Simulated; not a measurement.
**GeH₄O (triplet): B2PLYP, RPA-PBE over a scan of the distance Ge1–H5 along a hydrogen transfer, cc-pVDZ**

Aim: run GeH₄O (triplet) with these functionals over a scan of the distance Ge1–H5 along a hydrogen transfer, and hold them against the top wave-function level at the same points.

Program: an electronic-structure code, Gaussian basis. Level of theory: cc-pVDZ, all electrons in the functionals, frozen cores in the correlation of double hybrids and RPA. These are calculated values, not measurements.

Plan: B2PLYP, RPA-PBE, at 1.427 Å; 1.534 Å; 1.638 Å; 1.742 Å; 1.846 Å; 1.950 Å; 2.053 Å; 2.157 Å; 2.261 Å.

15 further runs of the same task are left out: 13 that didn't finish, 2 set aside as unsound or not needed.

## (1) What is computed

The geometry derives from fragments relaxed apart (PBE0/def2-TZVP) and kept rigid, so it is no stationary point. A hydrogen atom is moved between rigid fragments. No spin-orbit coupling is included. The filled d shell of Ge may be among the frozen orbitals whatever the setting's name suggests; the logs give the count.

6 atoms, charge 0, spin multiplicity 3.

Atoms are counted from 1 here; the program's logs count them from 0.

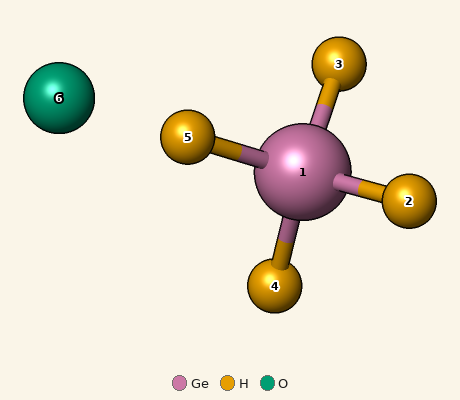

The geometry (germanium pink, hydrogen amber, oxygen teal); atoms are numbered from 1 in the order of the file.

No dispersion term is added.

The geometry shown and the zero of energy belong to the point 1.534 Å. The yardstick, UCCSDT(Q), and other wave-function levels (R restricted, U unrestricted, valence and pair active spaces) come from earlier runs.

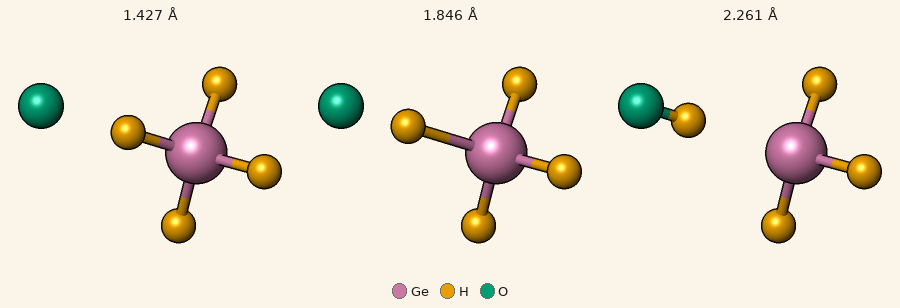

Three points of the scan; sticks are drawn by distance.

## (2) B2PLYP, 1.427 Å

Input file in.yaml:

```yaml
crystal:
  periodic: [false, false, false]
  atoms:
    - {symbol: Ge, position_ang: [-0.560108, 0.000000, 0.000000]}
    - {symbol: H, position_ang: [-1.071558, 1.446599, 0.000000]}
    - {symbol: H, position_ang: [-1.071558, -0.723300, 1.252792]}
    - {symbol: H, position_ang: [-1.071558, -0.723299, -1.252792]}
    - {symbol: H, position_ang: [0.866892, 0.000000, 0.000000]}
    - {symbol: O, position_ang: [2.690892, 0.000000, 0.000000]}
basis:
  gaussian: {orbitals: cc-pVDZ}
magnetization: {spin_polarized: true, initial_magnetization: 2}
hamiltonian: {xc: {name: B2PLYP}}
correlation: {electrons: outside_noble_gas}
```

The run is started by

```
$ dft run in.yaml --threads 1 --pin off --events-out ev --progress --plain --max-ram 2393MiB
```

The program printed:

```text
Functional definition: B2PLYP
  name "B2PLYP"
  cite "Grimme, J. Chem. Phys. 124, 034108 (2006) doi:10.1063/1.2148954"
  cite "Becke, Phys. Rev. A 38, 3098 (1988) doi:10.1103/PhysRevA.38.3098"
  cite "Lee, Yang & Parr, Phys. Rev. B 37, 785 (1988) doi:10.1103/PhysRevB.37.785"
  parameter a = 0.53
  parameter c = 0.27
  exchange = (1 - a)*b88_x + a*exact_x
  correlation = (1 - c)*lyp_c + c*(mp2_os + mp2_ss)
624 factors; integrals over basis functions are off by at most 1.2e-3 eV
mean field evaluation 1: about -58608.5623 eV, gradient 8.6e0 eV
mean field evaluation 2: about -58608.5748 eV, gradient 8.6e0 eV
mean field evaluation 4: about -58609.4005 eV, gradient 1.3e0 eV
mean field evaluation 8: about -58609.4322 eV, gradient 2.5e-2 eV
mean field evaluation 16: about -58609.4322 eV, gradient 7.5e-5 eV
mean field evaluation 32: about -58609.4322 eV, gradient 3.0e-10 eV
mean field evaluation 64: about -58609.4324 eV, gradient 1.6e-3 eV
mean field -58609.43218249 eV, -2153.8569058067 hartree, gradient 1.6e-11 eV, S^2 2.004649; 5 other end points of the search recorded, 0 dependent functions left out
15 core orbitals not correlated: weight in the atoms' cores, before any rotation towards them, 0.999 or more for the frozen orbitals, at most 0.001 for the correlated occupied ones
reference -58609.43232314 eV, -2153.8569109753 hartree; 8, 6 occupied and 38, 40 virtual orbitals, 624 factors
second order -7.22562336 eV of doubles, -0.00000000 eV of singles
Total energy: -58611.38324145 eV, -2153.9286059007 hartree
```

It took 34 s on 1 thread of Intel Xeon Platinum 8375C at 2.90GHz, shared host.

From the report: ⟨S²⟩ of the determinant 2.005 (pure triplet: 2.00).

## (3) B2PLYP, 1.534 Å

Input file in.yaml:

```yaml
crystal:
  periodic: [false, false, false]
  atoms:
    - {symbol: Ge, position_ang: [-0.561275, 0.000000, 0.000000]}
    - {symbol: H, position_ang: [-1.072725, 1.446599, 0.000000]}
    - {symbol: H, position_ang: [-1.072725, -0.723300, 1.252792]}
    - {symbol: H, position_ang: [-1.072725, -0.723299, -1.252792]}
    - {symbol: H, position_ang: [0.973074, 0.000000, 0.000000]}
    - {symbol: O, position_ang: [2.689725, 0.000000, 0.000000]}
basis:
  gaussian: {orbitals: cc-pVDZ}
magnetization: {spin_polarized: true, initial_magnetization: 2}
hamiltonian: {xc: {name: B2PLYP}}
correlation: {electrons: outside_noble_gas}
```

Same command.

The program printed, shortened:

```text
Functional definition: B2PLYP
  name "B2PLYP"
  cite "Grimme, J. Chem. Phys. 124, 034108 (2006) doi:10.1063/1.2148954"
  cite "Becke, Phys. Rev. A 38, 3098 (1988) doi:10.1103/PhysRevA.38.3098"
  cite "Lee, Yang & Parr, Phys. Rev. B 37, 785 (1988) doi:10.1103/PhysRevB.37.785"
[...]
624 factors; integrals over basis functions are off by at most 1.1e-3 eV
[...]
mean field -58609.51832636 eV, -2153.8600715355 hartree, gradient 8.8e-10 eV, S^2 2.006841; 9 other end points of the search recorded, 0 dependent functions left out
15 core orbitals not correlated: weight in the atoms' cores, before any rotation towards them, 0.999 or more for the frozen orbitals, at most 0.001 for the correlated occupied ones
reference -58609.51846536 eV, -2153.8600766435 hartree; 8, 6 occupied and 38, 40 virtual orbitals, 624 factors
second order -7.33679193 eV of doubles, -0.00000000 eV of singles
Total energy: -58611.49939918 eV, -2153.9328746187 hartree
```

Run time: 47 s. Hardware: 1 thread of Intel Xeon Platinum 8375C at 2.90GHz, shared host.

From the report: ⟨S²⟩ of the determinant 2.007 (pure triplet: 2.00).

## (4) B2PLYP, 1.638 Å

Input file in.yaml:

```yaml
crystal:
  periodic: [false, false, false]
  atoms:
    - {symbol: Ge, position_ang: [-0.562403, 0.000000, 0.000000]}
    - {symbol: H, position_ang: [-1.073853, 1.446599, 0.000000]}
    - {symbol: H, position_ang: [-1.073853, -0.723300, 1.252792]}
    - {symbol: H, position_ang: [-1.073853, -0.723299, -1.252792]}
    - {symbol: H, position_ang: [1.075597, 0.000000, 0.000000]}
    - {symbol: O, position_ang: [2.688597, 0.000000, 0.000000]}
basis:
  gaussian: {orbitals: cc-pVDZ}
magnetization: {spin_polarized: true, initial_magnetization: 2}
hamiltonian: {xc: {name: B2PLYP}}
correlation: {electrons: outside_noble_gas}
```

The command is unchanged.

The program printed, shortened:

```text
Functional definition: B2PLYP
  name "B2PLYP"
  cite "Grimme, J. Chem. Phys. 124, 034108 (2006) doi:10.1063/1.2148954"
  cite "Becke, Phys. Rev. A 38, 3098 (1988) doi:10.1103/PhysRevA.38.3098"
  cite "Lee, Yang & Parr, Phys. Rev. B 37, 785 (1988) doi:10.1103/PhysRevB.37.785"
[...]
624 factors; integrals over basis functions are off by at most 1.2e-3 eV
[...]
mean field -58609.42321982 eV, -2153.8565764346 hartree, gradient 1.7e-10 eV, S^2 2.011857; 9 other end points of the search recorded, 0 dependent functions left out
15 core orbitals not correlated: weight in the atoms' cores, before any rotation towards them, 0.999 or more for the frozen orbitals, at most 0.001 for the correlated occupied ones
reference -58609.42335738 eV, -2153.8565814898 hartree; 8, 6 occupied and 38, 40 virtual orbitals, 624 factors
second order -7.49067347 eV of doubles, -0.00000000 eV of singles
Total energy: -58611.44583922 eV, -2153.9309063264 hartree
```

Run time: 54 s. Hardware: 1 thread of Intel Xeon Platinum 8375C at 2.90GHz, shared host.

From the report: ⟨S²⟩ of the determinant 2.012 (pure triplet: 2.00).

From 1.534 Å: +1.2 kcal/mol.

## (5) B2PLYP, 1.742 Å

Input file in.yaml:

```yaml
crystal:
  periodic: [false, false, false]
  atoms:
    - {symbol: Ge, position_ang: [-0.563534, 0.000000, 0.000000]}
    - {symbol: H, position_ang: [-1.074984, 1.446599, 0.000000]}
    - {symbol: H, position_ang: [-1.074984, -0.723300, 1.252792]}
    - {symbol: H, position_ang: [-1.074984, -0.723299, -1.252792]}
    - {symbol: H, position_ang: [1.178466, 0.000000, 0.000000]}
    - {symbol: O, position_ang: [2.687466, 0.000000, 0.000000]}
basis:
  gaussian: {orbitals: cc-pVDZ}
magnetization: {spin_polarized: true, initial_magnetization: 2}
hamiltonian: {xc: {name: B2PLYP}}
correlation: {electrons: outside_noble_gas}
```

Launched as before.

The program printed, shortened:

```text
Functional definition: B2PLYP
  name "B2PLYP"
  cite "Grimme, J. Chem. Phys. 124, 034108 (2006) doi:10.1063/1.2148954"
  cite "Becke, Phys. Rev. A 38, 3098 (1988) doi:10.1103/PhysRevA.38.3098"
  cite "Lee, Yang & Parr, Phys. Rev. B 37, 785 (1988) doi:10.1103/PhysRevB.37.785"
[...]
624 factors; integrals over basis functions are off by at most 1.5e-3 eV
[...]
mean field -58609.25985970 eV, -2153.8505730609 hartree, gradient 7.0e-12 eV, S^2 2.021991; 5 other end points of the search recorded, 0 dependent functions left out
15 core orbitals not correlated: weight in the atoms' cores, before any rotation towards them, 0.999 or more for the frozen orbitals, at most 0.001 for the correlated occupied ones
reference -58609.25999626 eV, -2153.8505780793 hartree; 8, 6 occupied and 38, 40 virtual orbitals, 624 factors
second order -7.69688677 eV of doubles, -0.00000000 eV of singles
Total energy: -58611.33815569 eV, -2153.9269490296 hartree
```

It took 36 s on 1 thread of Intel Xeon Platinum 8375C at 2.90GHz, shared host.

From the report: ⟨S²⟩ of the determinant 2.022 (pure triplet: 2.00).

From 1.534 Å: +3.7 kcal/mol.

## (6) B2PLYP, 1.846 Å

Input file in.yaml:

```yaml
crystal:
  periodic: [false, false, false]
  atoms:
    - {symbol: Ge, position_ang: [-0.564665, 0.000000, 0.000000]}
    - {symbol: H, position_ang: [-1.076115, 1.446599, 0.000000]}
    - {symbol: H, position_ang: [-1.076115, -0.723300, 1.252792]}
    - {symbol: H, position_ang: [-1.076115, -0.723299, -1.252792]}
    - {symbol: H, position_ang: [1.281335, 0.000000, 0.000000]}
    - {symbol: O, position_ang: [2.686335, 0.000000, 0.000000]}
basis:
  gaussian: {orbitals: cc-pVDZ}
magnetization: {spin_polarized: true, initial_magnetization: 2}
hamiltonian: {xc: {name: B2PLYP}}
correlation: {electrons: outside_noble_gas}
```

Same command.

The program printed, shortened:

```text
Functional definition: B2PLYP
  name "B2PLYP"
  cite "Grimme, J. Chem. Phys. 124, 034108 (2006) doi:10.1063/1.2148954"
  cite "Becke, Phys. Rev. A 38, 3098 (1988) doi:10.1103/PhysRevA.38.3098"
  cite "Lee, Yang & Parr, Phys. Rev. B 37, 785 (1988) doi:10.1103/PhysRevB.37.785"
[...]
626 factors; integrals over basis functions are off by at most 1.4e-3 eV
[...]
mean field -58609.14098172 eV, -2153.8462043756 hartree, gradient 9.4e-12 eV, S^2 2.034727; 9 other end points of the search recorded, 0 dependent functions left out
15 core orbitals not correlated: weight in the atoms' cores, before any rotation towards them, 0.999 or more for the frozen orbitals, at most 0.001 for the correlated occupied ones
reference -58609.14111777 eV, -2153.8462093752 hartree; 8, 6 occupied and 38, 40 virtual orbitals, 626 factors
second order -7.94362354 eV of doubles, -0.00000000 eV of singles
Total energy: -58611.28589612 eV, -2153.9250285260 hartree
```

Run time: 45 s. Hardware: 1 thread of Intel Xeon Platinum 8375C at 2.90GHz, shared host.

From the report: ⟨S²⟩ of the determinant 2.035 (pure triplet: 2.00).

From 1.534 Å: +4.9 kcal/mol.

## (7) B2PLYP, 1.950 Å

Input file in.yaml:

```yaml
crystal:
  periodic: [false, false, false]
  atoms:
    - {symbol: Ge, position_ang: [-0.565796, 0.000000, 0.000000]}
    - {symbol: H, position_ang: [-1.077246, 1.446599, 0.000000]}
    - {symbol: H, position_ang: [-1.077246, -0.723300, 1.252792]}
    - {symbol: H, position_ang: [-1.077246, -0.723299, -1.252792]}
    - {symbol: H, position_ang: [1.384204, 0.000000, 0.000000]}
    - {symbol: O, position_ang: [2.685204, 0.000000, 0.000000]}
basis:
  gaussian: {orbitals: cc-pVDZ}
magnetization: {spin_polarized: true, initial_magnetization: 2}
hamiltonian: {xc: {name: B2PLYP}}
correlation: {electrons: outside_noble_gas}
```

Launched as before.

The program printed, shortened:

```text
Functional definition: B2PLYP
  name "B2PLYP"
  cite "Grimme, J. Chem. Phys. 124, 034108 (2006) doi:10.1063/1.2148954"
  cite "Becke, Phys. Rev. A 38, 3098 (1988) doi:10.1103/PhysRevA.38.3098"
  cite "Lee, Yang & Parr, Phys. Rev. B 37, 785 (1988) doi:10.1103/PhysRevB.37.785"
[...]
628 factors; integrals over basis functions are off by at most 9.7e-4 eV
[...]
mean field -58609.17480677 eV, -2153.8474474233 hartree, gradient 9.3e-11 eV, S^2 2.036442; 3 other end points of the search recorded, 0 dependent functions left out
15 core orbitals not correlated: weight in the atoms' cores, before any rotation towards them, 0.999 or more for the frozen orbitals, at most 0.001 for the correlated occupied ones
reference -58609.17494278 eV, -2153.8474524216 hartree; 8, 6 occupied and 38, 40 virtual orbitals, 628 factors
second order -8.17727892 eV of doubles, -0.00000000 eV of singles
Total energy: -58611.38280809 eV, -2153.9285899752 hartree
```

It took 28 s on 1 thread of Intel Xeon Platinum 8375C at 2.90GHz, shared host.

From the report: ⟨S²⟩ of the determinant 2.036 (pure triplet: 2.00).

From 1.534 Å: +2.7 kcal/mol.

## (8) B2PLYP, 2.053 Å

Input file in.yaml:

```yaml
crystal:
  periodic: [false, false, false]
  atoms:
    - {symbol: Ge, position_ang: [-0.566917, 0.000000, 0.000000]}
    - {symbol: H, position_ang: [-1.078367, 1.446599, 0.000000]}
    - {symbol: H, position_ang: [-1.078366, -0.723300, 1.252792]}
    - {symbol: H, position_ang: [-1.078367, -0.723299, -1.252792]}
    - {symbol: H, position_ang: [1.486083, 0.000000, 0.000000]}
    - {symbol: O, position_ang: [2.684083, 0.000000, 0.000000]}
basis:
  gaussian: {orbitals: cc-pVDZ}
magnetization: {spin_polarized: true, initial_magnetization: 2}
hamiltonian: {xc: {name: B2PLYP}}
correlation: {electrons: outside_noble_gas}
```

Launched as before.

The program printed, shortened:

```text
Functional definition: B2PLYP
  name "B2PLYP"
  cite "Grimme, J. Chem. Phys. 124, 034108 (2006) doi:10.1063/1.2148954"
  cite "Becke, Phys. Rev. A 38, 3098 (1988) doi:10.1103/PhysRevA.38.3098"
  cite "Lee, Yang & Parr, Phys. Rev. B 37, 785 (1988) doi:10.1103/PhysRevB.37.785"
[...]
628 factors; integrals over basis functions are off by at most 9.4e-4 eV
[...]
mean field -58609.39674925 eV, -2153.8556036591 hartree, gradient 2.7e-10 eV, S^2 2.023306; 3 other end points of the search recorded, 0 dependent functions left out
15 core orbitals not correlated: weight in the atoms' cores, before any rotation towards them, 0.999 or more for the frozen orbitals, at most 0.001 for the correlated occupied ones
reference -58609.39688557 eV, -2153.8556086687 hartree; 8, 6 occupied and 38, 40 virtual orbitals, 628 factors
second order -8.28246150 eV of doubles, -0.00000000 eV of singles
Total energy: -58611.63315018 eV, -2153.9377898771 hartree
```

Run time: 32 s. Hardware: 1 thread of Intel Xeon Platinum 8375C at 2.90GHz, shared host.

From the report: ⟨S²⟩ of the determinant 2.023 (pure triplet: 2.00).

From 1.534 Å: -3.1 kcal/mol.

## (9) B2PLYP, 2.157 Å

Input file in.yaml:

```yaml
crystal:
  periodic: [false, false, false]
  atoms:
    - {symbol: Ge, position_ang: [-0.568048, 0.000000, 0.000000]}
    - {symbol: H, position_ang: [-1.079498, 1.446599, 0.000000]}
    - {symbol: H, position_ang: [-1.079498, -0.723300, 1.252792]}
    - {symbol: H, position_ang: [-1.079498, -0.723299, -1.252792]}
    - {symbol: H, position_ang: [1.588952, 0.000000, 0.000000]}
    - {symbol: O, position_ang: [2.682952, 0.000000, 0.000000]}
basis:
  gaussian: {orbitals: cc-pVDZ}
magnetization: {spin_polarized: true, initial_magnetization: 2}
hamiltonian: {xc: {name: B2PLYP}}
correlation: {electrons: outside_noble_gas}
```

Same command.

The program printed, shortened:

```text
Functional definition: B2PLYP
  name "B2PLYP"
  cite "Grimme, J. Chem. Phys. 124, 034108 (2006) doi:10.1063/1.2148954"
  cite "Becke, Phys. Rev. A 38, 3098 (1988) doi:10.1103/PhysRevA.38.3098"
  cite "Lee, Yang & Parr, Phys. Rev. B 37, 785 (1988) doi:10.1103/PhysRevB.37.785"
[...]
626 factors; integrals over basis functions are off by at most 1.9e-3 eV
[...]
mean field -58609.71447824 eV, -2153.8672799840 hartree, gradient 1.6e-10 eV, S^2 2.011539; 3 other end points of the search recorded, 0 dependent functions left out
15 core orbitals not correlated: weight in the atoms' cores, before any rotation towards them, 0.999 or more for the frozen orbitals, at most 0.001 for the correlated occupied ones
reference -58609.71461500 eV, -2153.8672850098 hartree; 8, 6 occupied and 38, 40 virtual orbitals, 626 factors
second order -8.21608193 eV of doubles, -0.00000000 eV of singles
Total energy: -58611.93295712 eV, -2153.9488075792 hartree
```

Wall time 23 s (1 thread of Intel Xeon Platinum 8375C at 2.90GHz, shared host).

From the report: ⟨S²⟩ of the determinant 2.012 (pure triplet: 2.00).

From 1.534 Å: -10.0 kcal/mol.

## (10) B2PLYP, 2.261 Å

Input file in.yaml:

```yaml
crystal:
  periodic: [false, false, false]
  atoms:
    - {symbol: Ge, position_ang: [-0.569179, 0.000000, 0.000000]}
    - {symbol: H, position_ang: [-1.080629, 1.446599, 0.000000]}
    - {symbol: H, position_ang: [-1.080629, -0.723300, 1.252792]}
    - {symbol: H, position_ang: [-1.080629, -0.723299, -1.252792]}
    - {symbol: H, position_ang: [1.691821, 0.000000, 0.000000]}
    - {symbol: O, position_ang: [2.681821, 0.000000, 0.000000]}
basis:
  gaussian: {orbitals: cc-pVDZ}
magnetization: {spin_polarized: true, initial_magnetization: 2}
hamiltonian: {xc: {name: B2PLYP}}
correlation: {electrons: outside_noble_gas}
```

Same command.

The program printed, shortened:

```text
Functional definition: B2PLYP
  name "B2PLYP"
  cite "Grimme, J. Chem. Phys. 124, 034108 (2006) doi:10.1063/1.2148954"
  cite "Becke, Phys. Rev. A 38, 3098 (1988) doi:10.1103/PhysRevA.38.3098"
  cite "Lee, Yang & Parr, Phys. Rev. B 37, 785 (1988) doi:10.1103/PhysRevB.37.785"
[...]
626 factors; integrals over basis functions are off by at most 1.5e-3 eV
[...]
mean field -58609.91494470 eV, -2153.8746469905 hartree, gradient 2.3e-11 eV, S^2 2.006490; 3 other end points of the search recorded, 0 dependent functions left out
15 core orbitals not correlated: weight in the atoms' cores, before any rotation towards them, 0.999 or more for the frozen orbitals, at most 0.001 for the correlated occupied ones
reference -58609.91508162 eV, -2153.8746520223 hartree; 8, 6 occupied and 38, 40 virtual orbitals, 626 factors
second order -8.06339618 eV of doubles, -0.00000000 eV of singles
Total energy: -58612.09219859 eV, -2153.9546595952 hartree
```

Run time: 28 s. Hardware: 1 thread of Intel Xeon Platinum 8375C at 2.90GHz, shared host.

From the report: ⟨S²⟩ of the determinant 2.006 (pure triplet: 2.00).

From 1.534 Å: -13.7 kcal/mol.

## (11) RPA-PBE, 1.427 Å

Input file in.yaml:

```yaml
crystal:
  periodic: [false, false, false]
  atoms:
    - {symbol: Ge, position_ang: [-0.560108, 0.000000, 0.000000]}
    - {symbol: H, position_ang: [-1.071558, 1.446599, 0.000000]}
    - {symbol: H, position_ang: [-1.071558, -0.723300, 1.252792]}
    - {symbol: H, position_ang: [-1.071558, -0.723299, -1.252792]}
    - {symbol: H, position_ang: [0.866892, 0.000000, 0.000000]}
    - {symbol: O, position_ang: [2.690892, 0.000000, 0.000000]}
basis:
  gaussian: {orbitals: cc-pVDZ}
magnetization: {spin_polarized: true, initial_magnetization: 2}
hamiltonian: {xc: {name: PBE}}
correlation: {method: rpa, electrons: outside_noble_gas}
```

Same command.

The program printed, shortened:

```text
Functional definition: PBE
  name "PBE"
  cite "Perdew, Burke & Ernzerhof, Phys. Rev. Lett. 77, 3865 (1996) doi:10.1103/PhysRevLett.77.3865"
  parent pbe
[...]
624 factors; integrals over basis functions are off by at most 1.2e-3 eV
[...]
mean field -58613.39260683 eV, -2154.0024487164 hartree, gradient 3.6e-6 eV, S^2 2.002403; 8 other end points of the search recorded, 0 dependent functions left out
15 core orbitals not correlated: weight in the atoms' cores, before any rotation towards them, 0.997 or more for the frozen orbitals, at most 0.001 for the correlated occupied ones
reference -58569.20122286 eV, -2152.3784453097 hartree; 8, 6 occupied and 38, 40 virtual orbitals, 624 factors
Total energy: -58581.51560214 eV, -2152.8309904012 hartree
```

It took 19 s on 1 thread of Intel Xeon Platinum 8375C at 2.90GHz, shared host.

From the report: ⟨S²⟩ of the determinant 2.002 (pure triplet: 2.00).

## (12) RPA-PBE, 1.534 Å

Input file in.yaml:

```yaml
crystal:
  periodic: [false, false, false]
  atoms:
    - {symbol: Ge, position_ang: [-0.561275, 0.000000, 0.000000]}
    - {symbol: H, position_ang: [-1.072725, 1.446599, 0.000000]}
    - {symbol: H, position_ang: [-1.072725, -0.723300, 1.252792]}
    - {symbol: H, position_ang: [-1.072725, -0.723299, -1.252792]}
    - {symbol: H, position_ang: [0.973074, 0.000000, 0.000000]}
    - {symbol: O, position_ang: [2.689725, 0.000000, 0.000000]}
basis:
  gaussian: {orbitals: cc-pVDZ}
magnetization: {spin_polarized: true, initial_magnetization: 2}
hamiltonian: {xc: {name: PBE}}
correlation: {method: rpa, electrons: outside_noble_gas}
```

Launched as before.

The program printed, shortened:

```text
Functional definition: PBE
  name "PBE"
  cite "Perdew, Burke & Ernzerhof, Phys. Rev. Lett. 77, 3865 (1996) doi:10.1103/PhysRevLett.77.3865"
  parent pbe
[...]
624 factors; integrals over basis functions are off by at most 1.1e-3 eV
[...]
mean field -58613.60223422 eV, -2154.0101523810 hartree, gradient 9.5e-10 eV, S^2 2.003007; 9 other end points of the search recorded, 0 dependent functions left out
15 core orbitals not correlated: weight in the atoms' cores, before any rotation towards them, 0.998 or more for the frozen orbitals, at most 0.001 for the correlated occupied ones
reference -58569.14127208 eV, -2152.3762421590 hartree; 8, 6 occupied and 38, 40 virtual orbitals, 624 factors
Total energy: -58581.62906411 eV, -2152.8351600518 hartree
```

Run time: 29 s. Hardware: 1 thread of Intel Xeon Platinum 8375C at 2.90GHz, shared host.

From the report: ⟨S²⟩ of the determinant 2.003 (pure triplet: 2.00).

[end of part 1 of 2]
